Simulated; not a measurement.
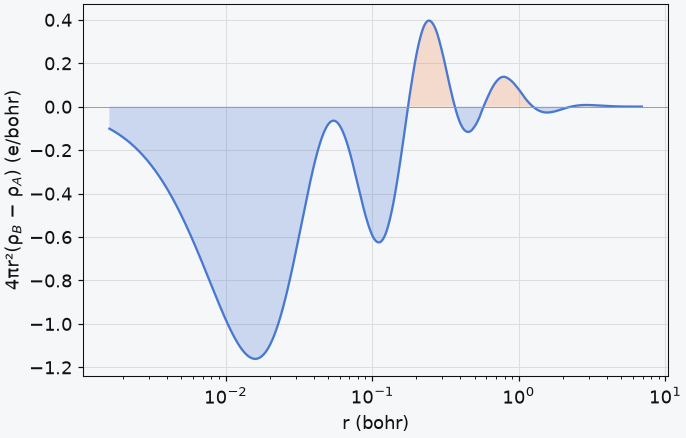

The Ga²⁺ ion in [Ar] 3d10 4s1 was computed with two values of the speed of light (atomic units): c = 137.036; c = 411.108. Computed with the in-house radial solver: Dirac Kohn-Sham, PBE, spin-unpolarised, spherical densities, point nucleus.

The plot shows the radial density of run B less that of run A; on the logarithmic r axis, areas aren't charges.

### Assign A and B and describe the change of the density.

A is c = 137.036; B is c = 411.108. B holds 0.11 electrons more than A where the difference is positive (most at r = 0.24 bohr) and 0.11 electrons fewer where it is negative (most at r = 0.016 bohr), with no net change.

Two timed runs behind this needed 0.13 s of wall time each, on one thread (processor not recorded).
